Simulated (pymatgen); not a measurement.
# X-ray and neutron powder patterns of Sb₂O₃

Sb₂O₃, monoclinic, space group P2₁/c (No. 14); a = 8.124 Å, b = 4.813 Å, c = 10.500 Å and β = 120.5° (computed by DFT). The two patterns below are simulations from the same structure, for Mo Kα₁ radiation (0.7093 Å) and neutrons of 1.594 Å (without magnetic scattering). The axis d doesn’t depend on the wavelength, so lines of the same planes stand at the same place.

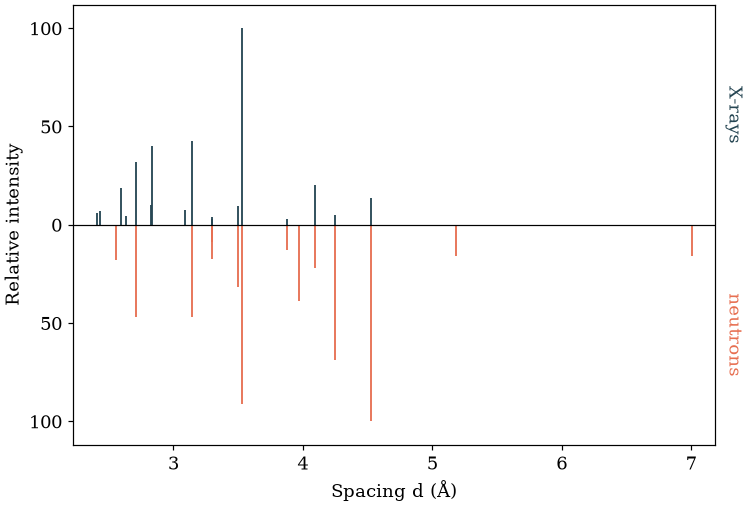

In the range that both cover, (112̄) (d = 3.527 Å) is the strongest line with X-rays and (002) (d = 4.526 Å) with neutrons. (002) goes from 14 % with X-rays to 100 % with neutrons. X-rays scatter from electrons, so Sb with 51 of them outweighs O with 8, and the atoms' scattering falls off towards small d. Neutrons scatter from nuclei, without such a fall-off, and with scattering lengths that have nothing to do with the number of electrons: 5.6 fm for Sb and 5.8 fm for O. The X-ray pattern was computed with B factors of 1.3 to 2.2 Å², the neutron pattern with B factors of 0.3 to 0.7 Å². Both patterns are scaled to their strongest line in the range shown; lines under about 2 % are missing. Whether Sb₂O₃ takes this structure at room conditions isn't tested here.

What the underlying runs cost (pymatgen, Sb2O3), all on 1 thread of Arm Neoverse N1, shared host:

| run | wall time |
| --- | --- |
| X-ray powder pattern | 3.2 s |
| neutron powder pattern | 3.5 s |
